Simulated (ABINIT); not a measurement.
# A GW chain in ABINIT: Mg2Si (Fm-3m), part 3 of 3

Wanted: ground state, empty states, screening and self-energy for Mg2Si (Fm-3m).

ABINIT 10.8.3; LDA and many-body steps on it, plane waves. Known limits of the many-body steps: not at the basis limit; mesh may overstate the screening; coarse k mesh.

So far. Step 4 (Empty states on the mesh, 4×4×4 mesh, 211 bands): On this mesh the gap is 0.158 eV. Step 5 (Screening, 4×4×4 mesh, 203 bands, screening to 225.9 eV): Local fields lower ε∞ by 12 %.

## 6. Self-energy, 4×4×4 mesh, 203 bands, screening to 225.9 eV

The self-energy is evaluated for the states that the input lists, and the levels follow from it, in one-shot runs by the linearised quasiparticle equation.

This step: G0W0 on LDA, plane waves, norm-conserving pseudopotentials.

run.abi reads:

```
acell 3*1.0 Angstrom
rprim 
  -0.000000000000 3.175000000000 3.175000000000
  3.175000000000 -0.000000000000 3.175000000000
  3.175000000000 3.175000000000 -0.000000000000
ntypat 2
znucl 12 14
natom 3
typat 1 1 2
xred 
  0.250000000000 0.250000000000 0.250000000000
  0.750000000000 0.750000000000 0.750000000000
  0.000000000000 0.000000000000 0.000000000000
pp_dirpath "pseudos"
pseudos "Mg.upf, Si.upf"
ecut 38
ngkpt 4 4 4
nshiftk 1
shiftk 0 0 0
kptopt 1
chksymbreak 0
istwfk *1
occopt 1
irdwfk 1
optdriver 4
nband 203
gwcalctyp 0
ecutsigx 38
symsigma 1
nkptgw 3
kptgw 
  0.0000000000 0.0000000000 0.0000000000
  0.5000000000 0.5000000000 0.0000000000
  0.5000000000 0.0000000000 0.0000000000
bdgw 
  10 16
  11 14
  11 15
ecuteps 8.3
irdscr 1
ppmodel 1
indata_prefix "in"
outdata_prefix "out"
tmpdata_prefix "tmp"
```

Launch:

```bash
$ OMP_NUM_THREADS=1 mpirun -n 4 abinit run.abi > log
```

Numbers of over 12 decimals in the logs are rounded to 6 here.

The log of the run:

```text
.Version 10.8.3 of ABINIT. v10.8.2 released Aug 2026.

 Symmetries : space group Fm -3 m (#225); Bravais cF (face-center cubic)
[... echo of the input left out ...]
== DATASET  1 ==================================================================
-   mpi_nproc: 4, omp_nthreads: 1 (-1 if OMP is not activated)

--- !DatasetInfo
iteration_state: {dtset: 1, }
dimensions: {natom: 3, nkpt: 8, mband: 203, nsppol: 1, nspinor: 1, nspden: 1, mpw: 4909, }
cutoff_energies: {ecut:  38.0, pawecutdg:  -1.0, }
electrons: {nelect:   2.40000000E+01, charge:   0.00000000E+00, occopt:   1.00000000E+00, tsmear:   1.00000000E-02, }

 SIGMA: Calculation of the GW corrections

 Based on a program developped by R.W. Godby, V. Olevano, G. Onida, and L. Reining.
 Incorporated in ABINIT by V. Olevano, G.-M. Rignanese, and M. Torrent.
.Using double precision arithmetic ; gwpc =  8

[... cell and pseudopotentials left out ...]
--------------------------------------------------------------------------------

 ==== K-mesh for the wavefunctions ====
 Number of points in the irreducible wedge :     8
[... list of points left out ...]
 Together with 48 symmetry operations and time-reversal symmetry
 yields    64 points in the full Brillouin Zone.

 ==== Q-mesh for screening function ====
 Number of points in the irreducible wedge :     8
[... list of points left out ...]
 Together with 48 symmetry operations and time-reversal symmetry
 yields    64 points in the full Brillouin Zone.

 vcoul_init : cutoff-mode = AUXILIARY_FUNCTION
 q-points for optical limit:   1
     1)      0.000010    0.000020    0.000030
 setmesh: FFT mesh size selected  =    48x   48x   48
          total number of points  =       110592

 Number of electrons calculated from density =   24.0000; Expected =   24.0000
 average of density, n =  0.055559
 r_s =    1.6257
 omega_plasma =   22.7370 [eV]

 === KS Band Gaps ===
  >>>> For spin  1
   Minimum direct gap =   1.7134 [eV], located at k-point      :   0.0000  0.0000  0.0000
   Fundamental gap    =   0.1581 [eV], Top of valence bands at :   0.0000  0.0000  0.0000
                                       Bottom of conduction at :   0.5000  0.5000  0.0000
 SIGMA fundamental parameters:
 PLASMON POLE MODEL  1
 number of plane-waves for SigmaX                 4909
 number of plane-waves for SigmaC and W            531
 number of plane-waves for wavefunctions          4909
 number of bands                                   203
 number of independent spin polarizations            1
 number of spinorial components                      1
 number of k-points in IBZ                           8
 number of q-points in IBZ                           8
 number of symmetry operations                      48
 number of k-points in BZ                           64
 number of q-points in BZ                           64
 number of frequencies for dSigma/dE                 9
 frequency step for dSigma/dE [eV]                0.25
 number of omega for Sigma on real axis              0
 max omega for Sigma on real axis  [eV]           0.00
 zcut for avoiding poles [eV]                     0.10

 EPSILON^-1 parameters (SCR file):
 dimension of the eps^-1 matrix on file            531
 dimension of the eps^-1 matrix used               531
 number of plane-waves for wavefunctions          4909
 number of bands                                   203
 number of q-points in IBZ                           8
 number of frequencies                               2
 number of real frequencies                          1
 number of imag frequencies                          1

 matrix elements of self-energy operator (all in [eV])

 Perturbative Calculation

--- !SelfEnergy_ee
iteration_state: {dtset: 1, }
kpoint     : [   0.000,    0.000,    0.000, ]
spin       : 1
KS_gap     :    1.713
QP_gap     :    2.265
Delta_QP_KS:    0.552
data: !SigmaeeData |
     Band     E0 <VxcDFT>   SigX SigC(E0)      Z dSigC/dE  Sig(E)    E-E0       E
       10   4.116 -10.093 -11.346   0.479   0.753  -0.328 -10.676  -0.583   3.533
       11   4.116 -10.093 -11.346   0.479   0.753  -0.328 -10.676  -0.583   3.533
       12   4.116 -10.093 -11.346   0.479   0.753  -0.328 -10.676  -0.583   3.533
       13   5.829  -9.450  -5.237  -4.253   0.763  -0.311  -9.481  -0.031   5.798
       14   6.620  -9.732  -5.448  -3.994   0.763  -0.311  -9.510   0.221   6.841
       15   6.620  -9.732  -5.448  -3.994   0.763  -0.311  -9.510   0.221   6.841
       16   6.620  -9.732  -5.448  -3.994   0.763  -0.311  -9.510   0.221   6.841

--- !SelfEnergy_ee
iteration_state: {dtset: 1, }
kpoint     : [   0.500,    0.500,    0.000, ]
spin       : 1
KS_gap     :    2.115
QP_gap     :    2.602
Delta_QP_KS:    0.488
data: !SigmaeeData |
     Band     E0 <VxcDFT>   SigX SigC(E0)      Z dSigC/dE  Sig(E)    E-E0       E
       11   2.159  -9.863 -11.899   1.328   0.743  -0.346 -10.389  -0.526   1.633
       12   2.159  -9.863 -11.899   1.328   0.743  -0.346 -10.389  -0.526   1.633
       13   4.274  -7.917  -4.400  -3.566   0.776  -0.288  -7.955  -0.038   4.235
       14   4.414  -9.787  -6.018  -3.499   0.768  -0.301  -9.580   0.207   4.622

--- !SelfEnergy_ee
iteration_state: {dtset: 1, }
kpoint     : [   0.500,    0.000,    0.000, ]
spin       : 1
KS_gap     :    1.833
QP_gap     :    2.519
Delta_QP_KS:    0.686
data: !SigmaeeData |
     Band     E0 <VxcDFT>   SigX SigC(E0)      Z dSigC/dE  Sig(E)    E-E0       E
       11   3.406 -10.136 -11.649   0.788   0.750  -0.334 -10.679  -0.544   2.862
       12   3.406 -10.136 -11.649   0.788   0.750  -0.334 -10.679  -0.544   2.862
       13   5.239  -9.984  -5.926  -3.872   0.764  -0.308  -9.842   0.142   5.381
       14   6.629  -9.011  -4.728  -4.094   0.765  -0.306  -8.867   0.145   6.773
       15   6.629  -9.011  -4.728  -4.094   0.765  -0.306  -8.867   0.145   6.773

== END DATASET(S) ==============================================================
================================================================================

 -outvars: echo values of variables after computation  --------
           etotal      0.0000000000E+00
            nband         203
             nkpt           8
          spgroup         225
 [... the other variables as echoed above ...]

 Calculation completed.
```

Run time: 1.7 min. Hardware: 4 MPI ranks of Arm Neoverse V2, shared host; peak memory 2.3 GiB.

Numbers from this step:

- G0W0 gap on the points computed: 0.7020 eV
- starting gap on the mesh: 0.1581 eV
- k of the valence top: 0, 0, 0
- k of the conduction bottom: 0.5, 0.5, 0
- Z at the valence top: 0.753
- Z at the conduction bottom: 0.776
- least direct G0W0 gap on the computed points: 2.265 eV

The gap on the mesh goes from 0.16 eV to 0.70 eV, a correction of +0.54 eV.

Limits: finite bands, cutoff and mesh; coarse k mesh. v1 is the top filled band, c1 the lowest empty one. Levels before and after the correction, in eV, zero at the valence-band top of each column:

```
           conduction bottom  valence top
Kohn-Sham               0.16         0.00
     G0W0               0.70         0.00
```

```
                       level  energy (eV)
Kohn-Sham            Γ v3-v1        0.000
Kohn-Sham               Γ c1        1.713
Kohn-Sham            Γ c2-c4        2.504
Kohn-Sham  (0.5 0.5 0) v2-v1       -1.956
Kohn-Sham     (0.5 0.5 0) c1        0.158
Kohn-Sham     (0.5 0.5 0) c2        0.299
     G0W0            Γ v3-v1        0.000
     G0W0               Γ c1        2.265
     G0W0            Γ c2-c4        3.308
     G0W0  (0.5 0.5 0) v2-v1       -1.900
     G0W0     (0.5 0.5 0) c1        0.702
     G0W0     (0.5 0.5 0) c2        1.089
```

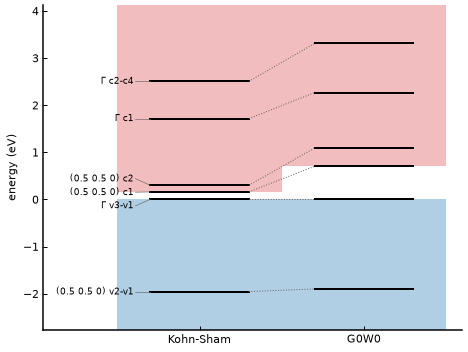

Levels before and after the correction. Shaded: valence and conduction bands.

## 7. Where the time went

Times are wall times on 4 MPI ranks of Arm Neoverse V2, shared host, good to a factor of about two.

```
                          step     time  share  memory (GiB)
                  ground state    9.1 s    2 %          0.35
bands along the symmetry lines     14 s    3 %          0.35
      empty states on the mesh  2.2 min   33 %           5.3
                     screening  2.3 min   35 %             2
                   self-energy  1.7 min   26 %           2.3
```

## 8. Outcome

* LDA gap: 0.16 eV, indirect
* G0W0 gap on the mesh: 0.70 eV
* GW settings: 4×4×4 mesh, 203 bands, screening to 225.9 eV, Godby-Needs plasmon pole
* known limits: not at the basis limit; mesh may overstate the screening; coarse k mesh

What this shows: G0W0 moves the gap on the mesh from 0.16 eV to 0.70 eV (+0.54 eV), with Z of 0.75 and 0.78 at the edges. Local fields lower the RPA ε∞ on this mesh from 35.11 to 30.88. Only 3 of the mesh's irreducible points were corrected, so a valley elsewhere could overtake. Bands and cutoff are finite, so the gap is not at the basis limit. The miss can reach some tenths of an eV and take either sign; the mesh is an error of its own. In the G0W0 run levels were corrected at 3 k points alone, so a gap called «on the mesh» is the least over those, and an edge elsewhere would be missed. The 4×4×4 mesh is coarse for this cell, which bears on the long-range parts of exchange and screening. The RPA ε∞ on this mesh reaches over 25; with a narrow direct gap a coarse mesh can overstate it, and the correction is then too small.

[Paths, hosts, dates, memory and timing lines, banners, echoed tables and standing remarks are left out of the program output.]

[Logs are printed without paths, hosts, clocks, repeated set-up lines and the standing remarks that a program may print on its own settings, such as how far it seeks lower states.]

[Runs of the session that timed out or met a known fault of the program may be left out.]

[Hosts, paths, dates, database ids (printed as entryN), source tags and the programs' standing remarks are cut or masked in the printed files.]

[G0W0 gaps are taken among the corrected bands and points alone; a level outside them can change the order at an edge.]

[Where the unnamed code stands beside ABINIT at settings called matched, ABINIT's density can come from a denser mesh and the files from another edition; pairs whose starting gaps differed by over 0.03 eV were left out, so agreement reads better than it is.]
